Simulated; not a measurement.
# Dielectric function of PbO

Litharge (PbO), space group P4/nmm (No. 129); a = 3.990 Å and c = 5.010 Å. The run used PBE, for independent particles, on a mesh of 4 × 4 × 4 k-points, with Gaussian lines of 0.25 eV full width.

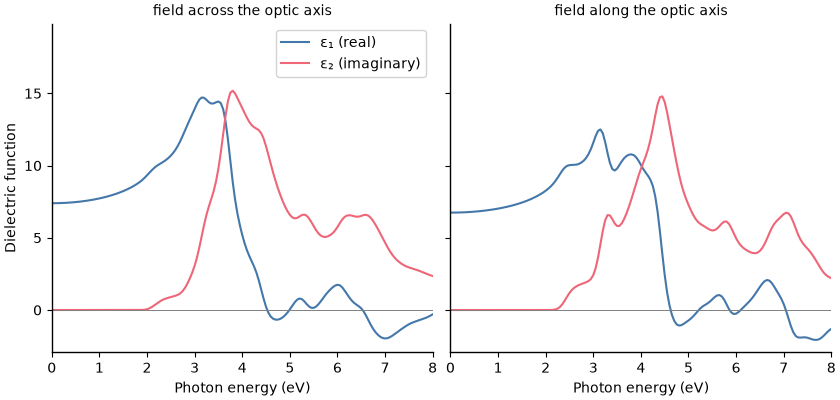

With the ions held still, the dielectric constant at zero frequency is 7.39 with the field across the optic axis; its root, 2.72, is the refractive index between the lattice vibrations and the gap. ε₂ is largest at 3.8 eV, where it reaches 15.2, with a further clear peak at 6.6 eV. ε₁ first turns negative at 4.5 eV. With the field along the optic axis, ε₁ starts from 6.74 (an index of 2.60). ε₂ is largest at 4.5 eV, where it reaches 14.8, with a further clear peak at 7.1 eV. ε₁ first turns negative at 4.6 eV. The smallest vertical gap on the mesh is 2.11 eV.

Weak waves in the curves can still stem from the k-mesh. Excitons are missing, so measured absorption is stronger near its onset. Local fields are left out too. The smallest gap of all, 1.15 eV on the mesh, is indirect; the weak absorption that sets in there needs phonons and is missing here. PBE as a rule gives too small a gap, while the missing spin–orbit coupling, sizeable for Pb, as a rule widens it.

Values given without a source come from calculations.

Measured cost: 8 s on 4 threads of Arm Neoverse V2, shared host (SCF and optical response, PBE, PbO, 4 atoms, k-mesh 6×6×5, cutoff 420 eV, dense mesh 4×4×4).
